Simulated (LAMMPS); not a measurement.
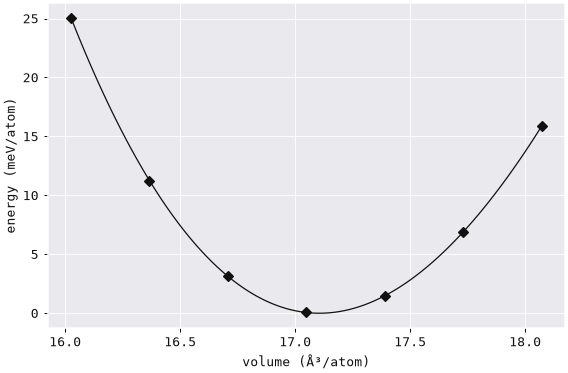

Plotted: energy against volume for Ag, space group Fm-3m (No. 225).

Structure:
```
CELL_PARAMETERS angstrom
0.00000 2.04275 2.04275
2.04275 0.00000 2.04275
2.04275 2.04275 0.00000
ATOMIC_POSITIONS crystal
Ag 0.00000 0.00000 0.00000
```

Method: interatomic potential or force field; energies at scaled volumes of the given cell, shape and fractions fixed unless a setting frees them, counted from the fit's minimum, third-order Birch-Murnaghan fit (LAMMPS 22 Jul 2025 update 4).

- method: EAM
- potentials: Ag_u3.eam

From this curve and the settings, what does the calculation give for the pressure at the same points?

The pressure falls from 7.92 GPa at volume 16.03 Å³/atom to −4.98 GPa at 18.07 Å³/atom, and changes sign near 17.11 Å³/atom.

| volume (Å³/atom) | pressure (GPa) |
| --- | --- |
| 16.03 | 7.92 |
| 16.37 | 5.10 |
| 16.71 | 2.58 |
| 17.05 | 0.35 |
| 17.39 | −1.64 |
| 17.73 | −3.41 |
| 18.07 | −4.98 |

The LAMMPS run behind this needed 0.08 s on one thread of Arm Neoverse V2. Command: `lmp -in in.lammps -log none -nocite`. The host was shared, so the time is rough.
